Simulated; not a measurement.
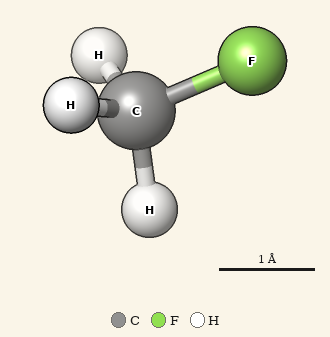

Fig. 1: The structure (ball-and-stick view, seen at a tilt). Bond lengths as drawn: C–F 1.38 Å and C–H 1.09 Å.

# Single-point calculation of CH3F

The run: single-point calculation of CH3F. Method and program: RHF-CCSD(T), frozen core/def2-TZVPPD.

The input adds 3 ghost centres (basis functions without nuclei or electrons, not drawn) at the places of a partner molecule, so the energy is that in the basis of the pair. The geometry: rigid move from PBE0-D4/def2-TZVP.

Input file
```yaml
crystal:
  periodic: [false, false, false]
  atoms:
    - {symbol: C, position_ang: [0.004015, -0.065947, -1.410773]}
    - {symbol: F, position_ang: [-0.787273, 0.863749, -0.762773]}
    - {symbol: H, position_ang: [0.793135, 0.460232, -1.951388]}
    - {symbol: H, position_ang: [-0.616955, -0.629914, -2.109438]}
    - {symbol: H, position_ang: [0.438566, -0.736685, -0.666715]}
basis:
  gaussian:
    orbitals: "def2-TZVPPD.json"
    ghost_atoms:
      - {symbol: Se, position_ang: [-0.074830, -0.499619, 6.221451]}
      - {symbol: H, position_ang: [-0.582030, 0.428748, 5.203812]}
      - {symbol: H, position_ang: [1.093550, 0.352541, 6.466685]}
correlation: {method: ccsd_t}
```

Machine: 4 threads of Intel Xeon, 31 GiB of memory available, shared host.

Launch command:
```bash
dft run in.yaml --threads 4 --pin off --events-out ev --progress --plain --max-ram 9574MiB
```

The program's output
```
Functional definition: HF
  name "HF"
  cite "Fock, Z. Phys. 61, 126 (1930) doi:10.1007/BF01340294"
  parent pbe
  exchange = exact_x
  correlation = 0
1252 factors; integrals over basis functions are off by at most 7.2e-4 eV
mean field evaluation 1: about -3784.2628 eV, gradient 2.1e1 eV
mean field evaluation 2: about -3784.2633 eV, gradient 2.1e1 eV
mean field evaluation 4: about -3785.1718 eV, gradient 2.4e0 eV
mean field evaluation 8: about -3785.1858 eV, gradient 2.8e-5 eV
mean field evaluation 16: about -3785.1854 eV, gradient 3.3e-1 eV
mean field -3785.18579948 eV, -139.1030124399 hartree, gradient 1.2e-6 eV, S^2 0.000000; 0 other end points of the search recorded, 0 dependent functions left out
2 core orbitals not correlated: weight in the atoms' cores, before any rotation towards them, 1.000 or more for the frozen orbitals, at most 0.000 for the correlated occupied ones
reference -3785.18579948 eV, -139.1030124399 hartree; 7, 7 occupied and 210, 210 virtual orbitals, 1252 factors
second order -11.83974929 eV of doubles, -0.00000000 eV of singles
cycle   1  -11.98080925 eV  change   -1.4e-1 eV  update   6.7e-2
cycle   2  -12.23172785 eV  change   -2.5e-1 eV  update   1.9e-2
cycle   3  -12.29367284 eV  change   -6.2e-2 eV  update   8.9e-3
cycle   4  -12.28850656 eV  change    5.2e-3 eV  update   1.6e-3
cycle   5  -12.28814586 eV  change    3.6e-4 eV  update   5.7e-4
cycle   6  -12.28850389 eV  change   -3.6e-4 eV  update   1.6e-4
cycle   7  -12.28849397 eV  change    9.9e-6 eV  update   5.0e-5
cycle   8  -12.28847207 eV  change    2.2e-5 eV  update   1.6e-5
cycle   9  -12.28847347 eV  change   -1.4e-6 eV  update   4.9e-6
```

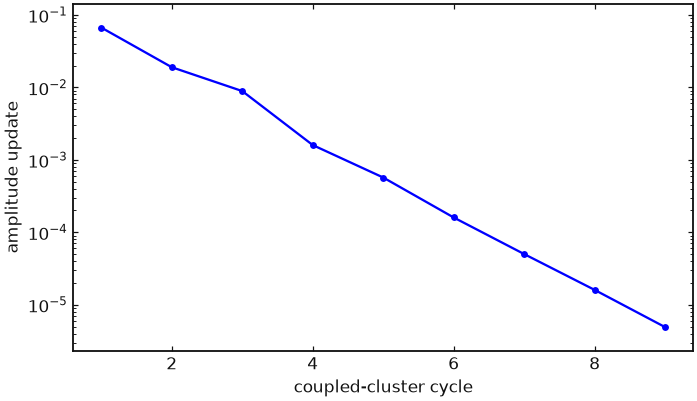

Fig. 2: Convergence of the coupled-cluster equations: amplitude update against the coupled-cluster cycle. The residual falls at every step.

```
perturbative correction -0.36758108 eV, -0.0135083554 hartree
Total energy: -3797.84185403 eV, -139.5681138659 hartree
```

Key numbers

```csv
quantity,value
outcome,converged
total energy,−3797.8419 eV
mean-field energy,−3785.1858 eV
CCSD correlation,−12.2885 eV
(T) correction,−0.3676 eV
T1 diagnostic,0.010
SCF solution under orbital rotations,stable
wall time,8.5 s (CPU time 31 s)
peak memory,3.7 GiB
```
